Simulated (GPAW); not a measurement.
**RbBr: optical spectrum from first principles**

Wanted: where RbBr starts to absorb, how strongly, and its refractive index. The cell comes from an older database entry, whose edges can differ from later determinations, mostly by under a per cent.

Calculated with GPAW 26.7.0; DFT, PBE, plane-wave PAW (GPAW data sets), scalar-relativistic, RPA, optical limit.

The database entry behind the starting cell differs from later determinations by our own check (about 0.5 % short), so it need not match the best structure at ambient conditions.

## Step 1: The starting structure

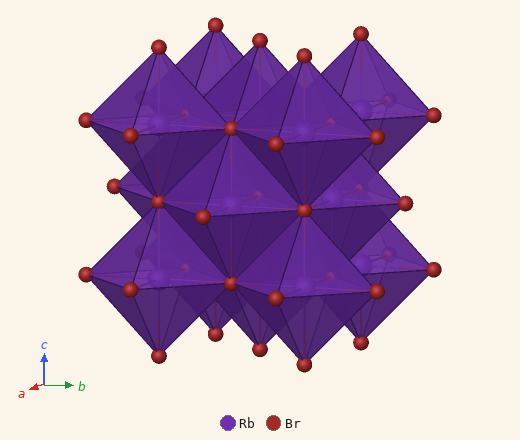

Start, viewed slightly off an axis; rubidium purple, bromine red. This picture shows the conventional cell, with its axes. Some periodic images of atoms are drawn too.

Structure file:

```cif
data_structure
_symmetry_space_group_name_H-M 'P 1'
_symmetry_Int_Tables_number 1
_cell_length_a 4.8465
_cell_length_b 4.8465
_cell_length_c 4.8465
_cell_angle_alpha 60.000
_cell_angle_beta 60.000
_cell_angle_gamma 60.000
_cell_volume 80.50
loop_
_atom_site_label
_atom_site_type_symbol
_atom_site_fract_x
_atom_site_fract_y
_atom_site_fract_z
_atom_site_occupancy
Rb1 Rb 0.00000 0.00000 0.00000 1
Br2 Br 0.50000 0.50000 0.50000 1
```

## Step 2: Dielectric function, RPA

Local fields let the induced charge screen the field inside the cell, which as a rule lowers ε, most along directions where the density is uneven.

File df.py:

```python
from gpaw.response.df import DielectricFunction

df = DielectricFunction('full.gpw', frequencies={'type': 'nonlinear', 'domega0': 0.03, 'omega2': 8},
                        ecut=50,
                        eta=0.15,
                        nbands=45,
                        txt='df.txt')
for direction in ['x', 'z']:
    df.get_dielectric_function(xc='RPA', direction=direction, filename=f'df_{direction}.csv')
```

Launch:

```sh
$ OMP_NUM_THREADS=1 python df.py
```

Numbers of over 12 decimals in the logs are rounded to 6 here.

The log of the run:

```text
Using integrator: PointIntegrator
NonLinearFrequencyDescriptor(from 0.000 to 58.991 eV, 486 points)
Nonperiodic BCs:  [False False False]
Using integrator: PointIntegrator
NonLinearFrequencyDescriptor(from 0.000 to 58.991 eV, 486 points)
Nonperiodic BCs:  [False False False]

Calculating chi0 body with:
    Ground state adapter containing:
    Number of spins: 1
    Number of kpoints: 729
    Number of irreducible kpoints: 35
    Number of completely occupied states: 8
    Number of partially occupied states: 8

    Linear response parametrization:
    q_c: [0.0, 0.0, 0.0]
    Number of frequency points: 486
    Planewave cutoff: 50.0
    Number of bands: 45
    Number of planewaves: 59
    Broadening (eta): 0.15

Integrating chi0 body.

Symmetries of q_c:
    Direct symmetries (Uq -> q): 48
    Indirect symmetries (TUq -> q): 0
In total 48 allowed symmetries.

35 groups of equivalent kpoints. 95.198903% reduction.

Integral kind: spectral function

Calculating chi0 optical extensions with:
    Ground state adapter containing:
    Number of spins: 1
    Number of kpoints: 729
    Number of irreducible kpoints: 35
    Number of completely occupied states: 8
    Number of partially occupied states: 8

    Linear response parametrization:
    Number of frequency points: 486
    Planewave cutoff: 50.0
    Number of bands: 45
    Number of planewaves: 59
    Broadening (eta): 0.15
Integrating chi0 head and wings.

Symmetries of q_c:
    Direct symmetries (Uq -> q): 48
    Indirect symmetries (TUq -> q): 0
In total 48 allowed symmetries.

35 groups of equivalent kpoints. 95.198903% reduction.

Integral kind: spectral function wings
```

Wall time 10 s (1 thread of Arm Neoverse V1, shared host); peak memory 0.28 GiB.

Numbers from this step:

| Item | Value |
| --- | --- |
| electronic dielectric constant ε∞, mean over x, y and z (by symmetry where fewer were run) | 2.352 |
| main peak of Im epsilon, first axis | 7.251 eV |
| centre of weight of the strongest loss peak in the window | 11.70 eV |

Values under the direct gap are tails of Lorentzian lines. The Im ε, E ∥ x or z by photon energy; read off at these points:

```
photon energy (eV)  Im ε, E ∥ x or z
              0.00                 0
              0.50           0.00268
              1.00           0.00553
              1.50           0.00876
              2.00            0.0127
              2.50            0.0179
              3.00            0.0254
              3.50            0.0382
              4.00            0.0700
              4.50             0.230
              5.00             0.428
              5.50             0.810
              6.00              1.26
              6.50              1.46
              7.00              2.11
              7.27              2.81
              7.50              2.07
              8.00              1.28
              8.50              1.19
              9.00              1.96
              9.50              2.36
              9.82              2.69
             10.00              2.40
             10.50              1.83
             11.00              1.22
             11.50             0.935
             12.00             0.759
             12.50             0.803
             13.00             0.571
             13.50             0.346
```

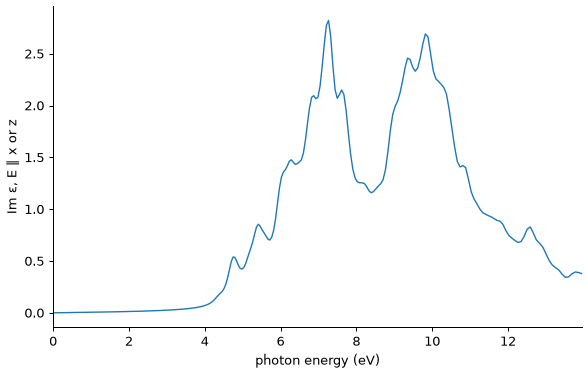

Im ε, E ∥ x or z against photon energy.

Re ε, E ∥ x or z against photon energy:

```csv
photon energy (eV),"Re ε, E ∥ x or z"
0,2.35
1,2.37
2,2.43
3,2.55
4,2.82
5,3.09
6,3.42
7,2.91
8,1.57
9,2.39
10,0.804
11,0.347
12,0.683
13,0.776
```

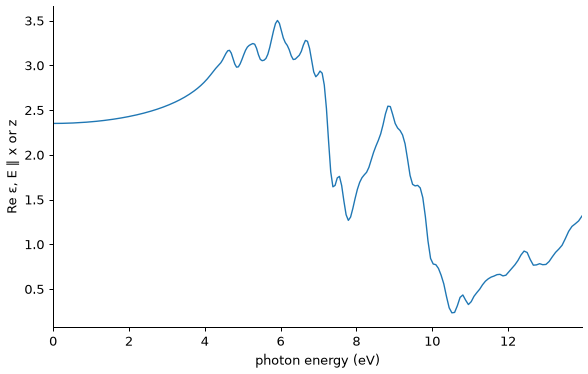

Re ε, E ∥ x or z, plotted against photon energy.

The reflectivity at normal incidence, E ∥ x or z has structure finer than the step of the table below, so its rows give means over 1 eV, whole bins alone (the curve runs from 0 to 14.0 eV). Peaks (eV: height): 7.3: 14.8, 10.4: 16.6.

Reflectivity at normal incidence, E ∥ x or z against photon energy; means over each step:

```
photon energy (eV)  reflectivity at normal incidence, E ∥ x or z (%)
                 1                                              4.52
                 2                                              4.78
                 3                                              5.31
                 4                                              6.51
                 5                                              8.11
                 6                                              9.68
                 7                                              12.3
                 8                                              7.65
                 9                                              10.1
                10                                              14.9
                11                                              10.8
                12                                              4.54
                13                                              2.44
```

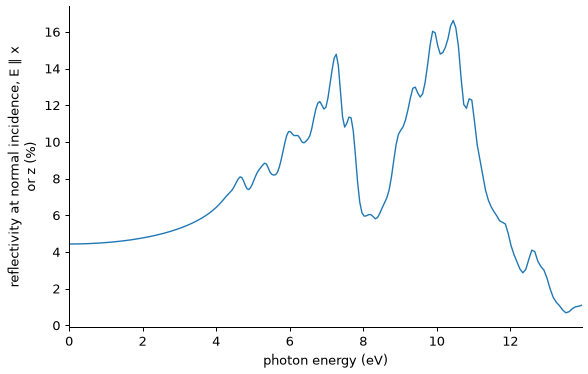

Reflectivity at normal incidence, E ∥ x or z against photon energy.

The Im ε, E ∥ x or z has structure finer than the step of the table below, so its rows give means over 1 eV, whole bins alone (the curve runs from 0 to 14.0 eV). Peaks (eV: height): without local fields 7.2: 3.98, 9.3: 3.97; with local fields 7.3: 2.82, 9.8: 2.69.

Values under the direct gap are tails of Lorentzian lines. Table of Im ε, E ∥ x or z by photon energy; means over each step:

```
photon energy (eV)  without local fields  with local fields
                 1               0.00792            0.00559
                 2                0.0182             0.0129
                 3                0.0366             0.0263
                 4                 0.119             0.0926
                 5                 0.674              0.545
                 6                  1.73               1.13
                 7                  3.25               2.15
                 8                  2.18               1.50
                 9                  3.43               1.86
                10                  2.50               2.34
                11                  1.04               1.25
                12                 0.947              0.796
                13                 0.741              0.579
```

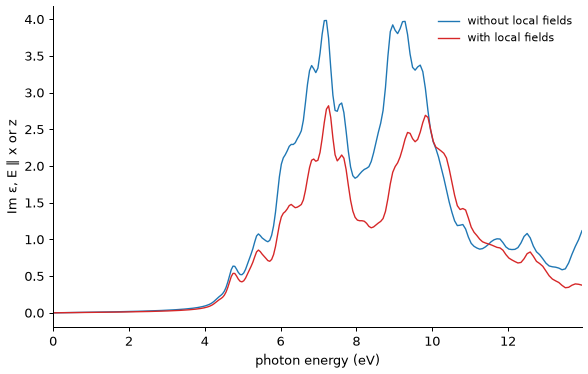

Im ε, E ∥ x or z, plotted against photon energy.

Refractive index n and extinction k against photon energy:

| photon energy (eV) | n | k |
| --- | --- | --- |
| 0 | 1.53 | 0 |
| 1 | 1.54 | 0.00179 |
| 2 | 1.56 | 0.00408 |
| 3 | 1.60 | 0.00795 |
| 4 | 1.68 | 0.0208 |
| 5 | 1.76 | 0.121 |
| 6 | 1.88 | 0.336 |
| 7 | 1.80 | 0.584 |
| 8 | 1.34 | 0.477 |
| 9 | 1.66 | 0.594 |
| 10 | 1.29 | 0.929 |
| 11 | 0.898 | 0.677 |
| 12 | 0.923 | 0.411 |
| 13 | 0.932 | 0.306 |

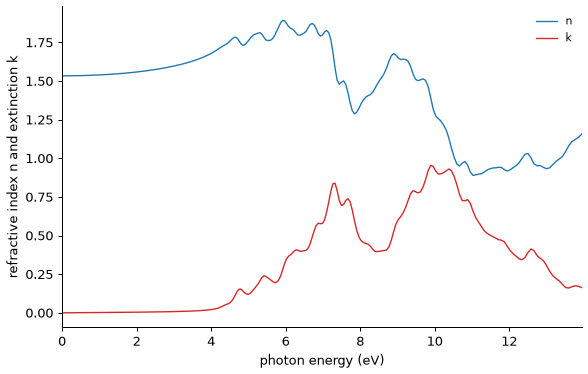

Refractive index n and extinction k against photon energy.

From ε follow the optical constants at some laser and lamp lines:

```
wavelength (nm)     n      k  R (%)     1/α
           1550  1.54  0.001    4.5   87 µm
            800  1.55  0.003    4.6   22 µm
            532  1.57  0.005    4.9  8.3 µm
            450  1.59  0.007    5.1  5.3 µm
            308  1.68  0.022    6.5  1.1 µm
            248  1.76  0.121    7.8  163 nm
            193  1.80  0.399   10.0   39 nm
```

Below the direct gap, k and the depth come from the tails of the Lorentzian lines, not from transitions.

Rows near the edge hang on the gap, which this functional as a rule makes too small, and phonon-assisted absorption is left out.

## Step 3: Summary of results

| Item | Value |
| --- | --- |
| electronic dielectric constant ε∞, mean over x, y and z (by symmetry where fewer were run) (RPA) | 2.35 |
| main peak of Im epsilon, first axis | 7.25 eV |
| centre of weight of the strongest loss peak in the window, first axis | 11.7 eV |

**Reading.** At this level (PBE, RPA) RbBr has ε∞ = 2.35 and n = 1.54 at 1550 nm, and Im ε peaks at 7.3 eV. Local fields change the static value along x from 2.81 to 2.35 (-16 %). Distinct maxima of Im ε, read by a parabola through the highest points, lie at 5.42 eV (0.86), 7.25 eV (2.8), 9.38 eV (2.5) and 9.84 eV (2.7). Excitons and phonon-assisted transitions are missing; PBE gaps are as a rule too small, which pulls the onset down and ε∞ up. The sum runs over mesh points, so small or evenly spaced maxima can still be ripples of the mesh.

[Machine, clock and banner lines and Python warnings are left out of the logs.]

[Logs are printed without paths, hosts, clocks, repeated set-up lines and the standing remarks that a program may print on its own settings, such as how far it seeks lower states.]

[Hosts, paths, dates, database ids (printed as entryN), source tags and the programs' standing remarks are cut or masked in the printed files.]
